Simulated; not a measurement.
# MgO: two normal modes frozen in, part 3 of 3

A grid of calculations on MgO (Fm-3m, No. 225; 2 atoms in the cell), to see where the energy is lowest and how it rises around there.

DFT PBE, scalar-relativistic, plane waves, PAW. The steps go on from the part before.

### Step 13. Point (−0.172 Å, −0.172 Å)

The COD cell was measured well above room temperature, so it is larger than a cold one.

The input, input.yaml:

```yaml
crystal:
  lattice:
    - [0.0, 2.1272186771, 2.1272186771]
    - [2.1272186771, 0.0, 2.1272186771]
    - [2.1272186771, 2.1272186771, 0.0]
  atoms:
    - { symbol: Mg, position: [0.0, 0.0, 0.0532247368] }
    - { symbol: O, position: [0.5, 0.5, 0.4191432447] }
basis:
  ecutwfc: 520.0
kpoints:
  mp_grid: { grid: [10, 10, 10] }
hamiltonian:
  xc: pbe
  pseudopotentials: { kind: paw, paw: { folder: soft_1 } }
scf:
  occupations: { method: gaussian, width: 0.05 }
output:
  forces: true
  stress: true
  eigenvalues: true
```

The run is started by

```sh
dft run input.yaml --threads 1 --pin off --max-ram 2048MiB --backend cpu --events-out ev --progress --plain --runs-dir out
```

Output (excerpt; [...] marks lines left out):

```text
[...]
SCF converged after 6 iterations
Free energy (F): -2493.712484 eV
[...]
E sigma→0 (E₀):  -2493.712484 eV
Fermi energy:    9.782910 eV
[...]
--- Forces (eV/Å), atoms counted from 1 ---
  atom   1  Mg    -1.65421314    -1.65421314     0.00000000
  atom   2  O      1.65420799     1.65420799     0.00000000
[...]
--- Stress (GPa, compression-positive) ---
       22.649214      -6.350357      -0.000000
       -6.350357      22.649214       0.000000
        0.000000       0.000000      -2.698711
  P = ⅓ Tr σ = 14.1999 GPa (141.999 kbar)
--- Band table (eV; the first three rows and the last of 171) ---
  k-point 0: bands = ["-64.5437", "-31.2929", "-31.2722", "-31.2468", "-9.4777", "7.3500", "7.5725", "7.5776", "11.9773", "23.2890", "23.9707", "24.1908"]
[...]
```

It took 1.6 s on 1 thread of AMD EPYC 9R45 (Zen 5), shared host; peak memory 0.4 GiB.

On the map this point reads 0.430 eV.

### Step 14. Point (−0.086 Å, −0.086 Å)

Changes to input.yaml since step 13:

```diff
@@ -6,4 +6,4 @@
   atoms:
-    - { symbol: Mg, position: [0.0, 0.0, 0.0532247368] }
-    - { symbol: O, position: [0.5, 0.5, 0.4191432447] }
+    - { symbol: Mg, position: [0.0, 0.0, 0.0266123684] }
+    - { symbol: O, position: [0.5, 0.5, 0.4595716224] }
 basis:
@@ -21 +21,5 @@
   eigenvalues: true
+  write_density: true
+  write_potential: true
+  elf: true
+  volumetric_format: npy
```

The run is started by

```sh
dft run input.yaml --threads 1 --pin off --max-ram 2048MiB --backend cpu --events-out ev --progress --plain --runs-dir out
```

Output (excerpt; [...] marks lines left out):

```text
[...]
SCF converged after 6 iterations
Free energy (F): -2494.043708 eV
[...]
E sigma→0 (E₀):  -2494.043708 eV
Fermi energy:    9.884819 eV
[...]
--- Forces (eV/Å), atoms counted from 1 ---
  atom   1  Mg    -0.71662511    -0.71662511     0.00000000
  atom   2  O      0.71662300     0.71662300     0.00000000
[...]
--- Stress (GPa, compression-positive) ---
        5.672997      -1.086748      -0.000000
       -1.086748       5.672997       0.000000
        0.000000       0.000000      -0.754301
  P = ⅓ Tr σ = 3.5306 GPa (35.306 kbar)
--- Band table (eV; the first three rows and the last of 171) ---
  k-point 0: bands = ["-64.6620", "-31.3940", "-31.3885", "-31.3805", "-9.4258", "7.5967", "7.6576", "7.6618", "12.1078", "23.3241", "23.4898", "23.5618"]
[...]
```

It took 2.2 s on 1 thread of AMD EPYC 9R45 (Zen 5), shared host; peak memory 0.39 GiB.

The maps below are laid out on this run's own conventional cell (a, b, c = 3.008, 4.254, 3.008 Å).

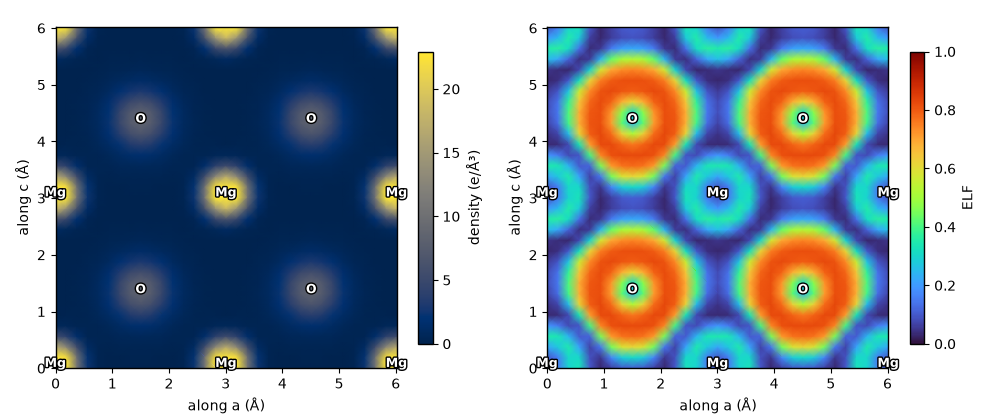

Density (left) and ELF (right) in a lattice plane of the grid's cell (edges 3.01 and 3.01 Å, at 0.000 of the third edge), which holds Mg and O. Only atoms in the plane are labelled; the density scale stops at 22.94 e/Å³. Both are smooth fields of the valence electrons: close to the nuclei they are not physical.

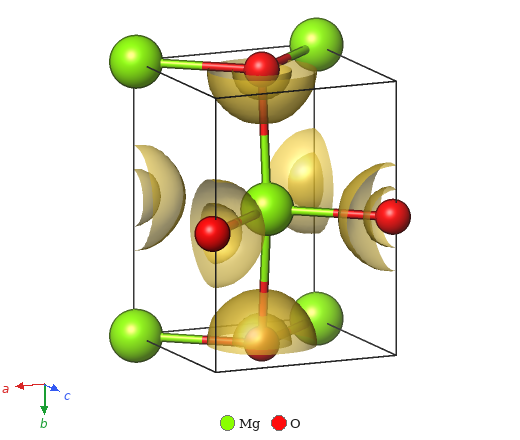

Surface of ELF = 0.77, drawn in one cell.

Outside the cores ELF peaks at 0.83 in the shell around O, 0.6 Å from O.

Energy on the map's scale: 0.099 eV.

### Step 15. All points together

21 points were computed, 100 more follow by symmetry. Energies in eV, from the relaxed high-symmetry cell:

```
amplitude of mode 5 (365 cm⁻¹), largest displacement (Å) ↓, amplitude of mode 4 (365 cm⁻¹), largest displacement (Å) →  −0.215  −0.172  −0.129  −0.086  −0.043  0.000  0.043  0.086  0.129  0.172  0.215
                                                                                                                 0.215   0.707   0.583   0.513   0.476   0.459  0.454  0.459  0.476  0.513  0.583  0.707
                                                                                                                 0.172   0.583   0.430   0.339   0.287   0.261  0.253  0.261  0.287  0.339  0.430  0.583
                                                                                                                 0.129   0.513   0.339   0.231   0.169   0.137  0.127  0.137  0.169  0.231  0.339  0.513
                                                                                                                 0.086   0.476   0.287   0.169   0.099   0.063  0.052  0.063  0.099  0.169  0.287  0.476
                                                                                                                 0.043   0.459   0.261   0.137   0.063   0.024  0.012  0.024  0.063  0.137  0.261  0.459
                                                                                                                 0.000   0.454   0.253   0.127   0.052   0.012  0.000  0.012  0.052  0.127  0.253  0.454
                                                                                                                −0.043   0.459   0.261   0.137   0.063   0.024  0.012  0.024  0.063  0.137  0.261  0.459
                                                                                                                −0.086   0.476   0.287   0.169   0.099   0.063  0.052  0.063  0.099  0.169  0.287  0.476
                                                                                                                −0.129   0.513   0.339   0.231   0.169   0.137  0.127  0.137  0.169  0.231  0.339  0.513
                                                                                                                −0.172   0.583   0.430   0.339   0.287   0.261  0.253  0.261  0.287  0.339  0.430  0.583
                                                                                                                −0.215   0.707   0.583   0.513   0.476   0.459  0.454  0.459  0.476  0.513  0.583  0.707
```

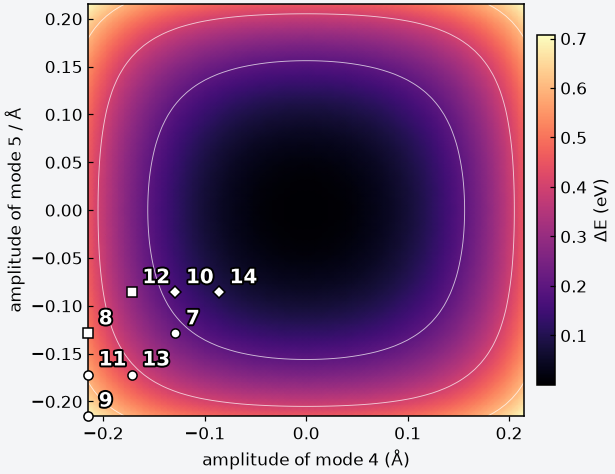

The map; numbers mark the steps of this session that print a point's run. Drawn: a smooth colour map. Between grid points the surface is interpolated.

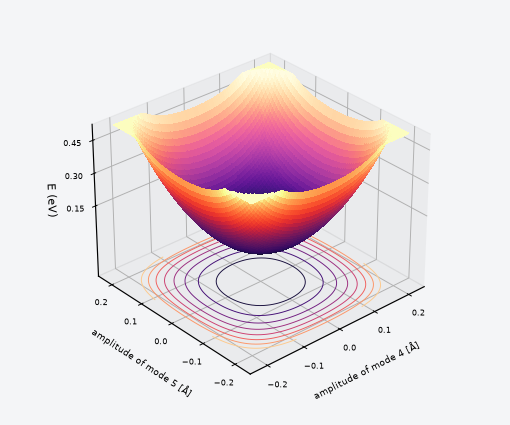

The same map in relief. In the figure: a relief with its contours projected below, the highest walls cut off.

On the same grid, largest force on an atom (eV/Å):

| amplitude of mode 5 (365 cm⁻¹), largest displacement (Å) ↓, amplitude of mode 4 (365 cm⁻¹), largest displacement (Å) → | −0.215 | −0.172 | −0.129 | −0.086 | −0.043 | 0.000 | 0.043 | 0.086 | 0.129 | 0.172 | 0.215 |
| --- | --- | --- | --- | --- | --- | --- | --- | --- | --- | --- | --- |
| 0.215 | 3.15 | 2.99 | 3.12 | 3.30 | 3.43 | 3.48 | 3.43 | 3.30 | 3.12 | 2.99 | 3.15 |
| 0.172 | 2.99 | 2.34 | 2.14 | 2.15 | 2.21 | 2.23 | 2.21 | 2.15 | 2.14 | 2.34 | 2.99 |
| 0.129 | 3.12 | 2.14 | 1.62 | 1.42 | 1.38 | 1.37 | 1.38 | 1.42 | 1.62 | 2.14 | 3.12 |
| 0.086 | 3.30 | 2.15 | 1.42 | 1.01 | 0.83 | 0.78 | 0.83 | 1.01 | 1.42 | 2.15 | 3.30 |
| 0.043 | 3.43 | 2.21 | 1.38 | 0.83 | 0.48 | 0.35 | 0.48 | 0.83 | 1.38 | 2.21 | 3.43 |
| 0.000 | 3.48 | 2.23 | 1.37 | 0.78 | 0.35 | 0.00 | 0.35 | 0.78 | 1.37 | 2.23 | 3.48 |
| −0.043 | 3.43 | 2.21 | 1.38 | 0.83 | 0.48 | 0.35 | 0.48 | 0.83 | 1.38 | 2.21 | 3.43 |
| −0.086 | 3.30 | 2.15 | 1.42 | 1.01 | 0.83 | 0.78 | 0.83 | 1.01 | 1.42 | 2.15 | 3.30 |
| −0.129 | 3.12 | 2.14 | 1.62 | 1.42 | 1.38 | 1.37 | 1.38 | 1.42 | 1.62 | 2.14 | 3.12 |
| −0.172 | 2.99 | 2.34 | 2.14 | 2.15 | 2.21 | 2.23 | 2.21 | 2.15 | 2.14 | 2.34 | 2.99 |
| −0.215 | 3.15 | 2.99 | 3.12 | 3.30 | 3.43 | 3.48 | 3.43 | 3.30 | 3.12 | 2.99 | 3.15 |

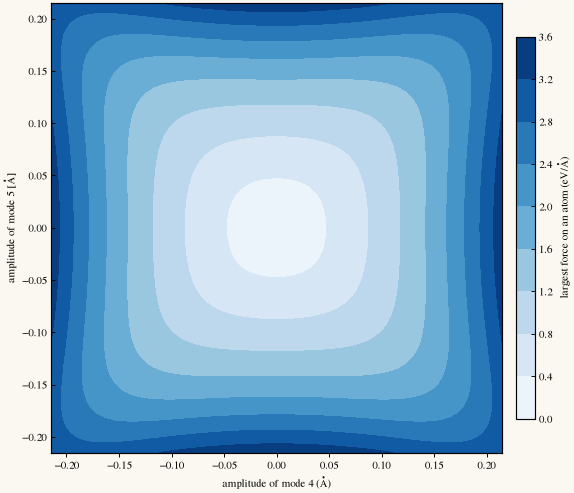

The largest force on an atom over the grid. In the figure: filled contours.

### Step 16. Results

The summary covers parts 1 to 3. Changes of volume or cell count from the first structure of part 1.

| quantity | value |
| --- | --- |
| relaxed cell (conventional) | a = 4.254 Å, b = 4.254 Å, c = 4.254 Å, α = 90.00°, β = 90.00°, γ = 90.00° |
| space group (0.01 Å) | Fm-3m (No. 225) |
| volume | 9.63 Å³/atom |
| lowest point | (0.000 Å, 0.000 Å), 0.000 eV |
| highest computed point | (−0.215 Å, −0.215 Å), 0.707 eV above the lowest |
| modes | 6 from 0 to 365 cm⁻¹ |
| largest force on an atom (eV/Å) | 0.00 at (0.000 Å, 0.000 Å) to 3.48 at (−0.215 Å, 0.000 Å); 0.00 at the lowest point |
| time for all points | 43 s on 1 thread, shared host |

In words: Relaxation lowered the volume by 1.1 %. The start is a reported cell, which holds thermal expansion that this zero-temperature run lacks. Measured lattice constant a of MgO: 4.2127 Å (powder; “Positive-electrode properties and crystal structures of Mg-rich transition metal oxides for magnesium rechargeable batteries”, 2022, pmc:9613765). This calculation gives 4.254 Å (+1.0 %). 4 values of this kind are on record (4.2118 to 4.21322 Å); this one was drawn at random among those near their median, those with a stated uncertainty first. That is the cell relaxed with PBE, without thermal expansion or zero-point motion. The cell is stable against its own zone-centre modes, which says nothing of other wave vectors. The lowest computed point is at (0.000 Å, 0.000 Å), which is the relaxed high-symmetry cell itself. No other kind of well shows on this grid. The highest computed point, (−0.215 Å, −0.215 Å), lies 0.707 eV above the lowest. Round the minimum the two coordinates are nearly uncoupled. A rigid map gives upper bounds: relaxing the other coordinates can only lower a point.
